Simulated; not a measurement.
**P: a changed input and its effect**

System: P (2 atoms in the cell).
Method of run A: DFT LDA, scalar-relativistic, plane waves, PAW, no spin polarisation.

The structure derives from a Materials Project entry. Text and figures count atoms from 1; the logs count them from 0 in places.

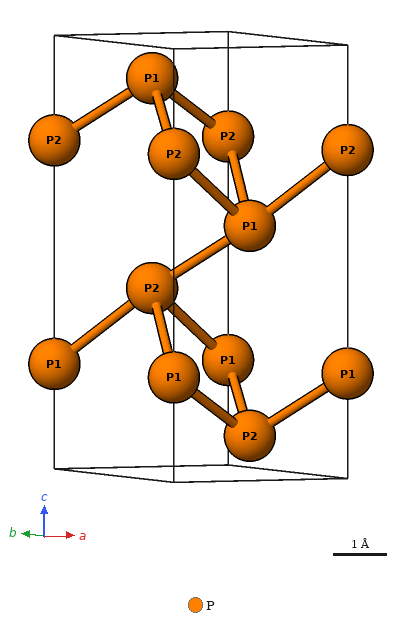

**Figure 1.** The input geometry (ball-and-stick view of the cell 3 times as large as that of the calculation, set on its symmetry axes, seen at an oblique angle; atoms are numbered from 1 in the order of the input). Near neighbours in the crystal (not all of them lie inside the picture): P has 6 P at 2.31 to 2.46 Å.

**Input, run A**
```yaml
crystal:
  lattice:
    - [1.6859691656, 0.9733947516, 2.7557532051]
    - [-1.6859691656, 0.9733947516, 2.7557532051]
    - [0.0, -1.9467895032, 2.7557532051]
  atoms:
    - { symbol: P, position: [0.2421281466, 0.2421281466, 0.2421281466] }
    - { symbol: P, position: [0.7578718534, 0.7578718534, 0.7578718534] }
basis:
  ecutwfc: 420
kpoints:
  mp_grid: { grid: [15, 15, 15] }
  band_path:
    path:
      - [[0.0, 0.0, 0.0], [0.5, 0.5, 0.5], [0.75015579, 0.24984421, 0.5]]
      - [[0.5, -0.24984421, 0.24984421], [0.5, 0.0, 0.0], [0.0, 0.0, 0.0], [0.37492211, -0.37492211, 0.0]]
      - [[0.62507789, 0.0, 0.37492211], [0.5, 0.0, 0.5], [0.0, 0.0, 0.0]]
    npoints: 12
hamiltonian:
  xc: lda
scf:
  occupations: { method: fermi_dirac, width: 0.1 }
  n_extra_bands: 6
output:
  forces: true
  stress: true
  eigenvalues: true
```

Launched with:
```bash
dft run input.yaml --threads 1 --pin off --max-ram 2560MiB --backend cpu --events-out ev --progress --plain --runs-dir out
```

Hardware: 1 thread of Intel Xeon @ 2.50GHz (Skylake/Cascade Lake), 32 GiB of memory available, shared host.

**Output, shortened to warnings, some set-up lines, iterations and results (run A)**
```
Basis set: ecut = 420 eV, 531 PW (Γ)
Symmetry: 12 space group operations
k-points: 344 of 3375
Initial density: superposition of atomic densities (neutral atoms: chi_scale 0, normalization atom), corrected by the library's trained network
[...]
SCF iter   1: F=—  HF=-1451.983015 eV  |F-HF|=—  |Δ(HF+E_count)|=         —  Δρ=5.34e-3  dr2=6.47e-3  ethr=1.77e-3  ⟨swp⟩=6.2  Hψ=29566  notcnv=0  defer=52
SCF iter   2: F=—  HF=-1451.980591 eV  |F-HF|=—  |Δ(HF+E_count)|=   2.42e-3  Δρ=3.03e-3  dr2=2.23e-3  ethr=6.47e-5  ⟨swp⟩=1.1  Hψ=6587  notcnv=0  defer=60
SCF iter   3: F=—  HF=-1451.979548 eV  |F-HF|=—  |Δ(HF+E_count)|=   1.04e-3  Δρ=2.95e-4  dr2=2.89e-5  ethr=2.23e-5  ⟨swp⟩=2.4  Hψ=5218  notcnv=0  defer=60
SCF iter   4: F=—  HF=-1451.979533 eV  |F-HF|=—  |Δ(HF+E_count)|=   1.54e-5  Δρ=6.81e-5  dr2=1.11e-6  ethr=2.89e-7  ⟨swp⟩=2.5  Hψ=5038  notcnv=0  defer=60
SCF iter   5: F=-1451.979532 eV  HF=-1451.979532 eV  |F-HF|=7.83e-8  |Δ(HF+E_count)|=   8.89e-7  Δρ=1.69e-5  dr2=8.02e-8  ethr=1.11e-8  ⟨swp⟩=2.0  Hψ=5069  notcnv=0  defer=60
SCF iter   6: F=-1451.979532 eV  HF=-1451.979532 eV  |F-HF|=9.65e-10  |Δ(HF+E_count)|=   5.25e-8  Δρ=1.87e-6  dr2=1.05e-9  ethr=8.02e-10  ⟨swp⟩=6.2  Hψ=20485  notcnv=0
SCF 1 converged in 6 iterations: F = -1451.979532 eV  dr2 = 1.05e-9
NSCF: frozen V_eff on 87 k-points
SCF converged after 6 iterations
Free energy (F): -1451.979532 eV
Harris-Foulkes:  -1451.979532 eV  (|F-HF|=9.65e-10)
Internal energy: -1451.963792 eV  (E = F + TS)
E sigma→0 (E₀):  -1451.971662 eV
Entropy (-TS):   -0.015739 eV (-7.870 meV/atom)
Fermi energy:    12.102537 eV
--- Per-component energies (eV) ---
  E_band       = 49.264170
  E_kinetic    = 147.848890
  E_local      = -47.024059  (includes V_loc(G=0)·N_el)
  E_nonlocal   = 69.702944
  E_hartree    = 10.640416
  E_xc         = -125.603376
  E_vxc        = -126.025270  (∫ρ·V_xc dr)
  E_paw        = -1079.982905  (= ΣΔE_a)
  E_vpaw       = -16.519151  (= ΣTr[D̂ρ^β])
  E_aug_tail   = 0.000006  (compensation charges beyond the density's cutoff)
  E_ewald      = -427.780411
  E_core_change = 0.234703  (= ΣΔE_core)
  E_smearing   = -0.015739  (= −TS)
  E_closure    = 0.000000  (closes the sum)
  Σ components = -1451.979532   (vs F -1451.979532, Δ=0.00e0)
--- Forces (eV/Å), atoms counted from 1 ---
  atom   1  P      0.00000000    -0.00000000    -0.00005980
  atom   2  P      0.00000000     0.00000000     0.00005980
  max |Σ_I F_I| component: 9.25e-18 eV/Å
--- Stress (GPa, compression-positive) ---
        5.997042      -0.000000       0.000000
       -0.000000       5.997042      -0.000000
        0.000000       0.000000       5.986332
  P = ⅓ Tr σ = 5.9935 GPa (59.935 kbar)
```

The input of run B differs as follows (lines with − go, lines with + come):
```diff
-    - [1.6859691656, 0.9733947516, 2.7557532051]
-    - [-1.6859691656, 0.9733947516, 2.7557532051]
-    - [0.0, -1.9467895032, 2.7557532051]
+    - [1.6655876676, 0.9616274883, 2.7187119567]
+    - [-1.6655876676, 0.9616274883, 2.7187119567]
+    - [0.0, -1.9232549765, 2.7187119567]
-    - { symbol: P, position: [0.2421281466, 0.2421281466, 0.2421281466] }
-    - { symbol: P, position: [0.7578718534, 0.7578718534, 0.7578718534] }
+    - { symbol: P, position: [0.2451215745, 0.2451215745, 0.2451215745] }
+    - { symbol: P, position: [0.7548784255, 0.7548784255, 0.7548784255] }
-      - [[0.0, 0.0, 0.0], [0.5, 0.5, 0.5], [0.75015579, 0.24984421, 0.5]]
-      - [[0.5, -0.24984421, 0.24984421], [0.5, 0.0, 0.0], [0.0, 0.0, 0.0], [0.37492211, -0.37492211, 0.0]]
-      - [[0.62507789, 0.0, 0.37492211], [0.5, 0.0, 0.5], [0.0, 0.0, 0.0]]
+      - [[0.0, 0.0, 0.0], [0.5, 0.5, 0.5], [0.74992757, 0.25007243, 0.5]]
+      - [[0.5, -0.25007243, 0.25007243], [0.5, 0.0, 0.0], [0.0, 0.0, 0.0], [0.37503622, -0.37503622, 0.0]]
+      - [[0.62496378, 0.0, 0.37503622], [0.5, 0.0, 0.5], [0.0, 0.0, 0.0]]
```

Predict how the results change.

With the same functional and potentials, run B lies 26.8 meV per atom higher. The pressure goes from 5.99 to 11.20 GPa. The volume per atom goes from 13.57 to 13.06 Å³. The number of SCF iterations is the same.

**Output, shortened to warnings, some set-up lines, iterations and results (run B)**
```
Basis set: ecut = 420 eV, 531 PW (Γ)
Symmetry: 12 space group operations
k-points: 344 of 3375
Initial density: superposition of atomic densities (neutral atoms: chi_scale 0, normalization atom), corrected by the library's trained network
[...]
SCF iter   1: F=—  HF=-1451.929780 eV  |F-HF|=—  |Δ(HF+E_count)|=         —  Δρ=5.71e-3  dr2=6.98e-3  ethr=1.77e-3  ⟨swp⟩=6.1  Hψ=28717  notcnv=0  defer=61
SCF iter   2: F=—  HF=-1451.927087 eV  |F-HF|=—  |Δ(HF+E_count)|=   2.69e-3  Δρ=3.26e-3  dr2=2.44e-3  ethr=6.98e-5  ⟨swp⟩=1.1  Hψ=6560  notcnv=0  defer=76
SCF iter   3: F=—  HF=-1451.925931 eV  |F-HF|=—  |Δ(HF+E_count)|=   1.16e-3  Δρ=2.39e-4  dr2=1.61e-5  ethr=2.44e-5  ⟨swp⟩=2.5  Hψ=5239  notcnv=0  defer=76
SCF iter   4: F=—  HF=-1451.925922 eV  |F-HF|=—  |Δ(HF+E_count)|=   9.33e-6  Δρ=7.85e-5  dr2=2.19e-6  ethr=1.61e-7  ⟨swp⟩=2.2  Hψ=4878  notcnv=0  defer=76
SCF iter   5: F=-1451.925921 eV  HF=-1451.925921 eV  |F-HF|=1.08e-8  |Δ(HF+E_count)|=   1.08e-6  Δρ=1.14e-5  dr2=1.94e-8  ethr=2.19e-8  ⟨swp⟩=2.5  Hψ=5093  notcnv=0  defer=76
SCF iter   6: F=-1451.925921 eV  HF=-1451.925921 eV  |F-HF|=1.58e-10  |Δ(HF+E_count)|=   6.18e-9  Δρ=1.03e-6  dr2=2.17e-10  ethr=1.94e-10  ⟨swp⟩=5.9  Hψ=18573  notcnv=0
SCF 1 converged in 6 iterations: F = -1451.925921 eV  dr2 = 2.17e-10
NSCF: frozen V_eff on 87 k-points
SCF converged after 6 iterations
Free energy (F): -1451.925921 eV
Harris-Foulkes:  -1451.925921 eV  (|F-HF|=1.58e-10)
Internal energy: -1451.907968 eV  (E = F + TS)
E sigma→0 (E₀):  -1451.916944 eV
Entropy (-TS):   -0.017953 eV (-8.977 meV/atom)
Fermi energy:    12.666557 eV
--- Per-component energies (eV) ---
  E_band       = 54.069328
  E_kinetic    = 149.894694
  E_local      = -41.770646  (includes V_loc(G=0)·N_el)
  E_nonlocal   = 69.813423
  E_hartree    = 9.873978
  E_xc         = -126.402020
  E_vxc        = -127.052995  (∫ρ·V_xc dr)
  E_paw        = -1080.046529  (= ΣΔE_a)
  E_vpaw       = -16.563099  (= ΣTr[D̂ρ^β])
  E_aug_tail   = 0.000007  (compensation charges beyond the density's cutoff)
  E_ewald      = -433.505578
  E_core_change = 0.234703  (= ΣΔE_core)
  E_smearing   = -0.017953  (= −TS)
  E_closure    = 0.000000  (closes the sum)
  Σ components = -1451.925921   (vs F -1451.925921, Δ=0.00e0)
--- Forces (eV/Å), atoms counted from 1 ---
  atom   1  P      0.00000000     0.00000000     0.00008919
  atom   2  P      0.00000000    -0.00000000    -0.00008919
  max |Σ_I F_I| component: 1.85e-17 eV/Å
--- Stress (GPa, compression-positive) ---
       11.194195      -0.000000       0.000000
       -0.000000      11.194195       0.000000
        0.000000       0.000000      11.198423
  P = ⅓ Tr σ = 11.1956 GPa (111.956 kbar)
```

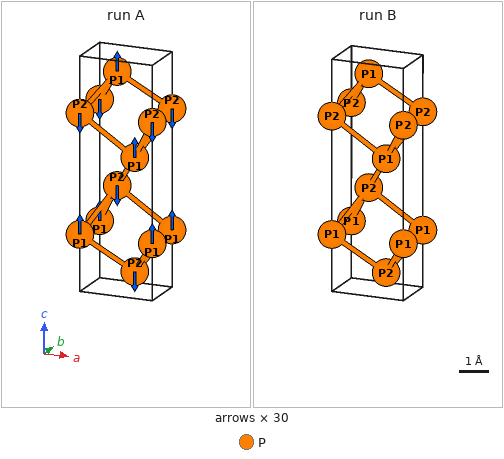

**Figure 2.** The two input geometries at one scale (ball-and-stick view of the cell 3 times as large as that of the calculation, set on its symmetry axes, seen slightly off an axis). The blue arrows on the first give the shifts of the atoms relative to the cell, with their mean removed, magnified 30 times. The largest moves relative to the cell, 0.024 Å, are those of P1 and P2. (The mean shift of all atoms is removed.) The volume changes by −3.7 %, with a = b 3.372 → 3.331 Å (−1.2 %), c 8.267 → 8.156 Å (−1.3 %). Among the contacts that change: P1–P2 2.463 → 2.402 Å.

**The two runs side by side**

| quantity | run A | run B |
| --- | --- | --- |
| outcome | converged | converged |
| free energy per atom (eV) | −725.9898 | −725.9630 |
| energy per atom, smearing taken to zero (eV) | −725.9858 | −725.9585 |
| gap on the mesh (eV) | 0.00 | 0.00 |
| pressure (GPa) | 5.99 | 11.20 |
| volume per atom (Å³) | 13.57 | 13.06 |
| largest force (eV/Å) | 0.000 | 0.000 |
| SCF iterations | 6 | 6 |
| irreducible k-points | 344 | 344 |
| plane waves at Γ | 531 | 531 |

For both runs: Results for this metal are sensitive to the k-point mesh. For run A: The cell is under a pressure of 6.0 GPa at this level, so it is not at its equilibrium volume. For run B: The cell is under a pressure of 11.2 GPa at this level, so it is not at its equilibrium volume.

Timing: of two timed runs behind this (LDA single point; inputs of 2 atoms), the shorter took 5.5 s of wall time and the longer 8.5 s, on one thread of Intel Xeon 6975P-C (Granite Rapids) or Intel Xeon Platinum 8259CL (Skylake/Cascade Lake). The machines were shared, so the times are rough. The program was a development build.
